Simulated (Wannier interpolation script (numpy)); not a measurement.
# The intrinsic spin Hall effect of LiPd

LiPd, cubic, space group Pm3̄m (No. 221), a = 2.977 Å. Bands with spin–orbit coupling from LDA in the unnamed code were turned into Wannier functions on 4 × 4 × 4 k-points and interpolated to 104 × 104 × 104 for the sum, with Fermi occupations at 300 K. The component σ^z_xy gives the flow along x of spin along z when the field points along y; the unit is (ħ/e) S/cm, and numbers given in ħ/2e are twice as large. In this cubic crystal one number holds for every such set of perpendicular axes, up to the sign.

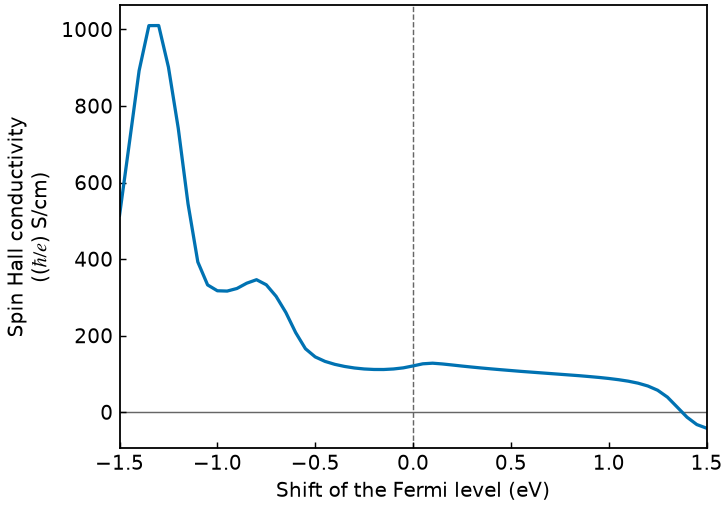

The spin Hall conductivity of the neutral crystal, at zero shift, is 121 (ħ/e) S/cm. Within 0.1 eV to either side it lies between 113 and 128 (ħ/e) S/cm. The curve crosses zero at about +1.40 eV. The curve lies farthest from zero at −1.30 eV, with 1010 (ħ/e) S/cm. Other potentials or Wannier functions can move such values by a tenth or more. Small kinks in the curve can come from the finite mesh. The bands are held fixed while the Fermi level moves. Impurity scattering (skew scattering, side jump) isn't included. Whether LiPd has this structure at room temperature isn't tested here.

Unless a measurement is named, the values are calculated.

Run time: 33 s on 4 threads of Intel Xeon Platinum 8488C (Sapphire Rapids), shared host (Wannier interpolation script, sums over meshes up to 104×104×104, LDA, spin-orbit, LiPd, 2 atoms, k-mesh 4×4×4, cutoff 420 eV). The earlier runs whose files it reads are not counted.
